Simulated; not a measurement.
# Single-point calculation, with input and output: AlNi

- system: AlNi (Pm-3m, 6 atoms in the cell)
- method: DFT, PBE, plane waves, PAW, no spin polarisation

The structure derives from an entry of the Crystallography Open Database. Some settings of this run were made unusual or wrong on purpose.

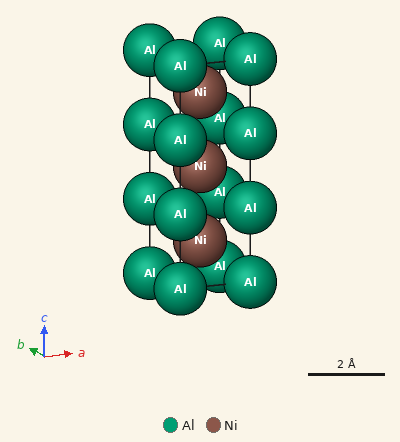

The structure as given in the input (spheres-only view of the cell of the calculation, seen slightly off an axis). An atom can appear more than once, as a periodic image.

Input file
```yaml
crystal:
  lattice:
    - [0.0, -2.02515847, 0.0]
    - [0.0, 0.0, -2.02515847]
    - [6.07547541, 0.0, 0.0]
  atoms:
    - { symbol: Al, position: [0.0, 1.0, 0.0] }
    - { symbol: Al, position: [0.0, 1.0, 0.3333333333] }
    - { symbol: Al, position: [0.0, 1.0, 0.6666666667] }
    - { symbol: Ni, position: [0.5, 0.5, 0.1666666667] }
    - { symbol: Ni, position: [0.5, 0.5, 0.5] }
    - { symbol: Ni, position: [0.5, 0.5, 0.8333333333] }
basis:
  ecutwfc: 420
kpoints:
  mp_grid: { grid: [20, 20, 7] }
hamiltonian:
  xc: pbe
scf:
  occupations: { method: gaussian, width: 0.15 }
  max_iter: 100
output:
  forces: true
  eigenvalues: true
  stress: true
```

Launched with:
```bash
dft run input.yaml --threads 2 --pin off --max-ram 5120MiB --backend cpu --events-out ev --progress --plain --runs-dir out
```

What the program printed
```
Engine: dft, aarch64-unknown-linux-gnu
Pseudopotentials: kind: paw
Pseudopotential: Al, paw, valence charge 3, recommended cutoff 420 eV (normal), Al.paw
Pseudopotential: Ni, paw, valence charge 18, recommended cutoff 420 eV (normal), Ni.paw
Functional definition: PBE
  parameter kappa = 0.804
  parameter beta = 0.06672455060314922
  exchange = pbe_x(kappa = kappa, mu = beta*pi^2/3)
  correlation = pbe_c(beta = beta)
Crystal: 6 atoms, lattice volume = 24.917 Å³
Basis set: ecut = 420 eV, 497 PW (Γ), exchange–correlation on 30×30×90 points (8 copies of the dense FFT grid, shifted against one another)
Bands: 38, of which v1, the nominal top of the filled ones, is band 32 counted from 1 (31 counted from 0)
Symmetry: 48 space group operations
Space group: Pm-3m (ITA 221), of the structure as read, at distance tolerance 2.9e-5 Å
k-points: 264 of 2800
Non-local potential: Al, projectors of the file, l = 0: 2, l = 1: 2, l = 2: 1
Non-local potential: Ni, projectors of the file, l = 0: 3, l = 1: 2, l = 2: 3, l = 3: 1
PAW form: soft (Blöchl's): semilocal exchange-correlation on the pseudo side does not see the compensation charge
PAW one-centre angular grid: Al, 110 points (default); XC on 64 Gauss nodes
PAW one-centre angular grid: Ni, 590 points (default); XC on 64 Gauss nodes
Initial density: superposition of atomic densities (neutral atoms: chi_scale 0, normalization atom), corrected by the library's trained network
Initial wavefunctions: pseudopotential atomic-orbital guess
Functional: x = pbe(κ = 0.804, μ = 0.2195149727645171), c = pbe(β = 0.06672455060314922)
SCF iter   1: F=—  HF=-23384.832464 eV  |F-HF|=—  |Δ(HF+E_count)|=         —  Δρ=7.81e0  dr2=1.01e4  ethr=1.77e-3  ⟨swp⟩=78.0  Hψ=378484  notcnv=10  defer=266
preconditioner: auto → LDOS  [metal: Δε(μ)=0.003 eV  Ē_g=30.556 eV  σ=0.150 eV  W_gap=0.01  n_scr=10 (ndim 8)  ℏωp=59.0 eV  f_vac=0.470  D(μ)=2.09/eV (n_scr^D=26)  β→1.0]
SCF iter   2: F=—  HF=-20531.263385 eV  |F-HF|=—  |Δ(HF+E_count)|=    2.85e3  Δρ=5.21e0  dr2=2.20e3  ethr=1.77e-3  ⟨swp⟩=18.3  Hψ=146583  notcnv=1  defer=508
SCF iter   3: F=—  HF=-19046.478261 eV  |F-HF|=—  |Δ(HF+E_count)|=    1.48e3  Δρ=4.05e-1  dr2=1.99e1  ethr=1.77e-3  ⟨swp⟩=18.3  Hψ=101147  notcnv=0  defer=741
SCF iter   4: F=—  HF=-19052.539332 eV  |F-HF|=—  |Δ(HF+E_count)|=    6.06e0  Δρ=7.97e-1  dr2=7.14e1  ethr=1.77e-3  ⟨swp⟩=13.2  Hψ=65954  notcnv=0  defer=479
SCF iter   5: F=—  HF=-19041.930837 eV  |F-HF|=—  |Δ(HF+E_count)|=    1.06e1  Δρ=9.38e-2  dr2=7.73e-1  ethr=1.77e-3  ⟨swp⟩=11.3  Hψ=44625  notcnv=0  defer=517
SCF iter   6: F=—  HF=-19041.046321 eV  |F-HF|=—  |Δ(HF+E_count)|=   8.85e-1  Δρ=5.07e-2  dr2=2.37e-1  ethr=1.23e-3  ⟨swp⟩=5.3  Hψ=22424  notcnv=0  defer=385
SCF iter   7: F=—  HF=-19040.857214 eV  |F-HF|=—  |Δ(HF+E_count)|=   1.89e-1  Δρ=3.56e-3  dr2=1.55e-3  ethr=3.75e-4  ⟨swp⟩=5.4  Hψ=27372  notcnv=0  defer=380
SCF iter   8: F=—  HF=-19040.856220 eV  |F-HF|=—  |Δ(HF+E_count)|=   9.93e-4  Δρ=1.49e-3  dr2=2.99e-4  ethr=2.45e-6  ⟨swp⟩=5.8  Hψ=29505  notcnv=0  defer=363
SCF iter   9: F=—  HF=-19040.856162 eV  |F-HF|=—  |Δ(HF+E_count)|=   5.81e-5  Δρ=6.00e-5  dr2=4.59e-7  ethr=4.75e-7  ⟨swp⟩=3.5  Hψ=16986  notcnv=0  defer=363
SCF iter  10: F=—  HF=-19040.856233 eV  |F-HF|=—  |Δ(HF+E_count)|=   7.05e-5  Δρ=3.50e-5  dr2=1.42e-7  ethr=1.59e-10  ⟨swp⟩=49.4  Hψ=170315  notcnv=0
SCF iter  11: F=-19040.856233 eV  HF=-19040.856233 eV  |F-HF|=5.07e-9  |Δ(HF+E_count)|=   3.83e-8  Δρ=6.64e-6  dr2=5.18e-9  ethr=1.59e-10  ⟨swp⟩=10.3  Hψ=54875  notcnv=0
SCF 1 converged in 11 iterations: F = -19040.856233 eV  dr2 = 5.18e-9
  greatest PAW one-centre occupation: 1.038 electrons in one spin orbital (limit 2), on the Ni atom at site 5 (counted from 0), in its partial waves of l = 2
```

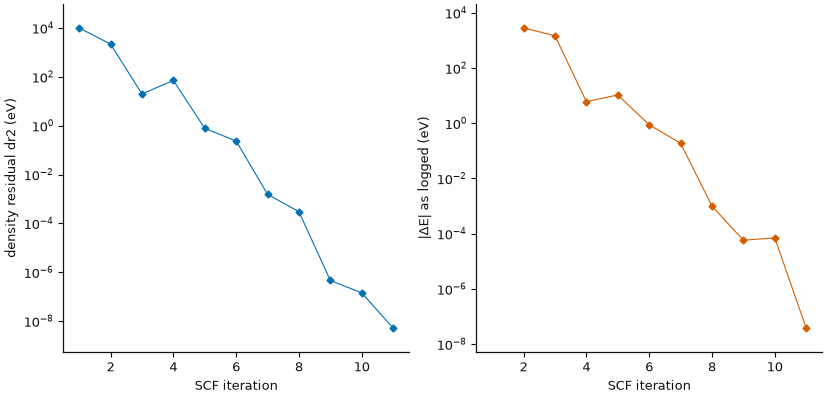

Convergence of the self-consistent field: density residual dr2 and size of the energy change against the SCF iteration. The residual comes down, with one marked jump up, by a factor of about 4, at step 4.

```
SCF converged after 11 iterations
Free energy (F): -19040.856233 eV
Harris-Foulkes:  -19040.856233 eV  (|F-HF|=5.07e-9)
Internal energy: -19040.846527 eV  (E = F + TS)
E sigma→0 (E₀):  -19040.851380 eV
Entropy (-TS):   -0.009706 eV (-1.618 meV/atom)
Fermi energy:    45.792614 eV
--- Per-component energies (eV) ---
  E_band       = 567.675651
  E_kinetic    = 1156.271013
  E_local      = -8450.203519  (includes V_loc(G=0)·N_el)
  E_nonlocal   = 2069.063605
  E_hartree    = 3976.172755
  E_xc         = -444.186908
  E_vxc        = -505.407068  (∫ρ·V_xc dr)
  E_paw        = -6347.185496  (= ΣΔE_a)
  E_vpaw       = -1654.404156  (= ΣTr[D̂ρ^β])
  E_aug_tail   = 0.001161  (compensation charges beyond the density's cutoff)
  E_ewald      = -11000.779137
  E_smearing   = -0.009706  (= −TS)
  E_closure    = 0.000000  (closes the sum)
  Σ components = -19040.856233   (vs F -19040.856233, Δ=0.00e0)
--- Forces (eV/Å), atoms counted from 1 ---
  atom   1  Al     0.00000000     0.00000000     0.00000000
  atom   2  Al     0.00000000     0.00000000     0.00000000
  atom   3  Al     0.00000000    -0.00000000    -0.00000000
  atom   4  Ni    -0.00000000     0.00000000     0.00000000
  atom   5  Ni     0.00000000     0.00000000     0.00000000
  atom   6  Ni     0.00000000     0.00000000     0.00000000
  max |Σ_I F_I| component: 9.17e-26 eV/Å
--- Stress (GPa, compression-positive) ---
     1597.753890       0.000000      -0.000000
        0.000000    1595.347421      -0.000000
       -0.000000      -0.000000    1595.347421
  P = ⅓ Tr σ = 1596.1496 GPa (15961.496 kbar)
--- Band table (eV; the first three rows and the last of 264) ---
  k-point 0: bands = ["-63.6581", "-63.6253", "-63.6253", "-24.8282", "-24.8282", "-23.9604", "-23.9604", "-23.9564", "-23.9238", "-23.9238", "-23.9238", "-23.9238", "24.8201", "28.3904", "28.3904", "30.6987", "30.7016", "32.2327", "32.2327", "33.0272", "33.0272", "36.8601", "36.8601", "36.8601", "36.8601", "38.7860", "38.7882", "38.7882", "39.1665", "39.1665", "46.5790", "46.5790", "52.2410", "52.2410", "56.5244", "56.5260", "58.3302", "58.3302"]
  k-point 1: bands = ["-63.6572", "-63.6318", "-63.6198", "-24.9594", "-24.6705", "-23.9830", "-23.9593", "-23.9593", "-23.9305", "-23.9305", "-23.9181", "-23.9181", "24.9132", "27.6391", "29.0755", "30.7388", "30.7652", "31.9158", "32.5142", "32.5682", "33.4224", "36.5961", "36.5961", "37.1851", "37.1851", "38.7239", "38.7239", "38.7970", "39.0948", "39.2273", "45.5025", "47.8669", "51.5618", "53.0427", "55.5495", "56.3987", "58.4045", "58.4045"]
  k-point 2: bands = ["-63.6546", "-63.6385", "-63.6157", "-25.0533", "-24.4998", "-24.0598", "-23.9561", "-23.9561", "-23.9377", "-23.9377", "-23.9141", "-23.9141", "25.1872", "26.8925", "29.6099", "30.8570", "30.9524", "31.5955", "32.0914", "32.7269", "33.7116", "36.4105", "36.4105", "37.5472", "37.5472", "38.5398", "38.5398", "38.8292", "39.0186", "39.2714", "44.7153", "49.3019", "51.0681", "53.8958", "54.0154", "56.0325", "58.6159", "58.6159"]
  k-point 263: bands = ["-63.5927", "-63.5740", "-63.4757", "-24.8629", "-24.8629", "-24.8616", "-24.8616", "-24.8550", "-24.8550", "-24.8453", "-24.1406", "-24.0024", "29.9784", "30.1712", "31.2086", "31.2357", "31.2357", "33.6040", "33.8161", "33.8161", "34.4716", "34.5380", "34.5380", "41.2525", "41.2740", "41.2818", "41.3881", "41.7233", "41.7233", "42.5884", "42.5884", "46.3204", "46.3204", "46.4359", "49.7531", "49.9755", "54.7836", "55.0524"]
```

Outcome

- outcome: converged
- space group (tolerance 0.01 Å): Pm-3m (221)
- electrons treated: 63
- free energy: −19040.8562 eV
- Fermi energy: 45.793 eV
- gap on the k-point mesh: none (metallic)
- pressure: 1596.15 GPa
- largest force (length of the vector): under 0.001 eV/Å
- hardware: 2 threads of Arm Neoverse V2, 24 GiB of memory available, shared host
- wall time: 30 s (CPU time 61 s)
- peak memory: 0.47 GiB

Diagnosis

This input holds a deliberate fault: a lattice far too small (`crystal.lattice`). The atoms are squeezed together and the pressure is enormous. The program still converged, but the numbers can't be taken as results for the intended system.
